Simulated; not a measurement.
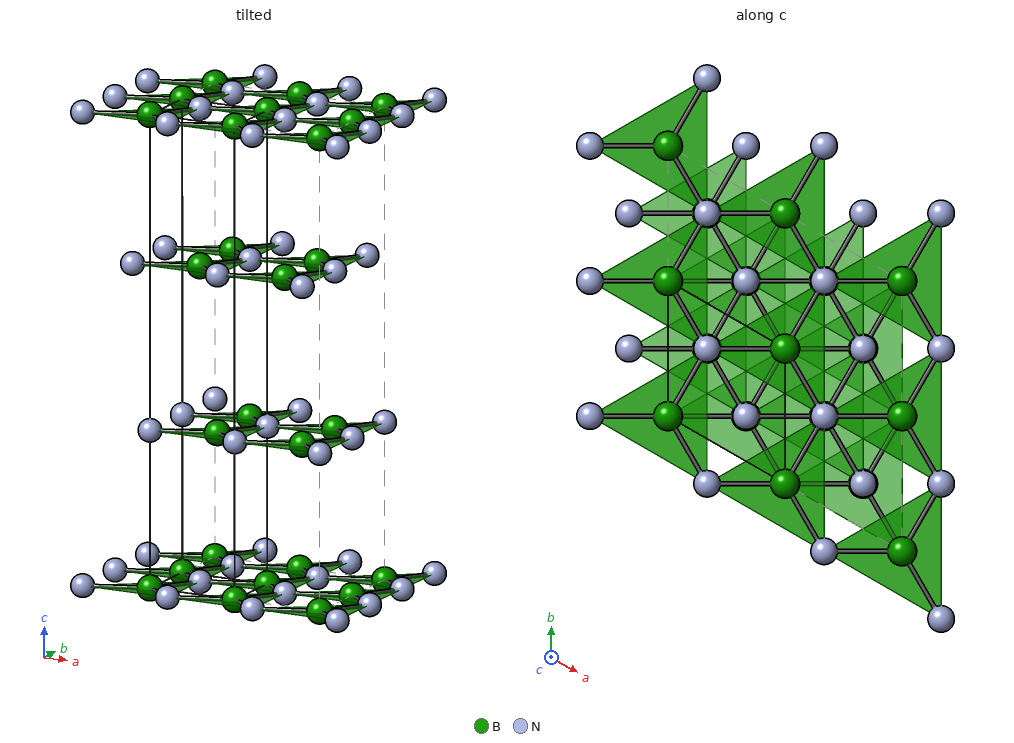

Shown here is a polyhedral view of the crystal, taken slightly off an axis and along the c axis. Solid lines give the conventional unit cell, repeated here 2×2×1 times. A few atoms beyond the faces are included.

BN, space group R3m (No. 160), a = 2.51 Å, b = 2.51 Å, c = 9.88 Å, α = 90.00°, β = 90.00°, γ = 120.00°.

All computed values are from the program, DFT PBE+D3(BJ), scalar-relativistic, plane waves, PAW. Settings: plane waves up to 420 eV, k-points about 0.32 Å⁻¹ apart, Gaussian smearing of 0.01 eV, no spin polarisation.

Question: Is it conducting or gapped at this level?

Answer: An insulator at this level, with a gap of 4.38 eV on the k-mesh (the true edges may lie between mesh points, so the gap can be somewhat smaller).

Question: How far is the cell from zero pressure?

Answer: The computed pressure is 0.0 GPa, close to zero.

Starting structure: a structure listed in the Materials Project. Earlier steps of the study may have refined or changed the cell and positions. A calculation with the program used it as input.

Timing: a run of the PBE+D3(BJ) single point behind this (14 atoms in its input) took 2.5 s of wall time on 4 threads of Arm Neoverse V1, with a peak memory of 0.38 GiB. The host was shared with other jobs. The program was a development build.
